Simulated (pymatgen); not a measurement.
# TiRh: X-ray and neutron lines compared

TiRh in the cubic space group Pm3̄m, a = 3.115 Å (computed by DFT). Both patterns were computed from this one structure by kinematic theory, for Cu Kα radiation (1.5418 Å) and neutrons of 1.1545 Å (nuclear scattering alone). The axis d doesn’t depend on the wavelength, so lines of the same planes stand at the same place.

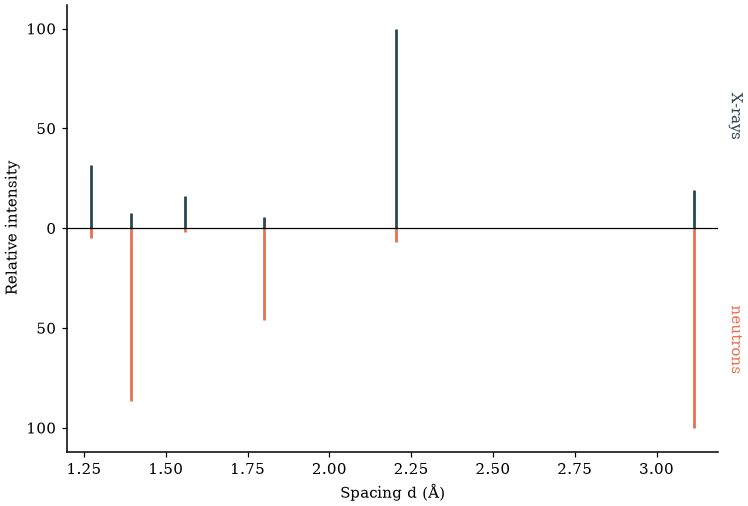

In the range that both cover, (110) (d = 2.203 Å) is the strongest line with X-rays and (100) (d = 3.115 Å) with neutrons. (100) goes from 19 % with X-rays to 100 % with neutrons. (110) goes from 100 % with X-rays to 7 % with neutrons. X-rays scatter from electrons, so Rh with 45 of them outweighs Ti with 22, and the atoms' scattering falls off towards small d. Neutrons scatter from nuclei, without such a fall-off, and with scattering lengths that have nothing to do with the number of electrons: 5.9 fm for Rh and −3.4 fm for Ti. The negative sign of Ti means a phase opposite to that of the other nuclei. Both patterns are scaled to their strongest line in the range shown; lines under about 2 % are missing. Whether TiRh takes this structure at room conditions isn't tested here.

Run times and hardware (pymatgen, TiRh), all on 1 thread of Arm Neoverse N1, shared host:

| run | wall time |
| --- | --- |
| X-ray powder pattern | 8.4 s |
| neutron powder pattern | 3.6 s |
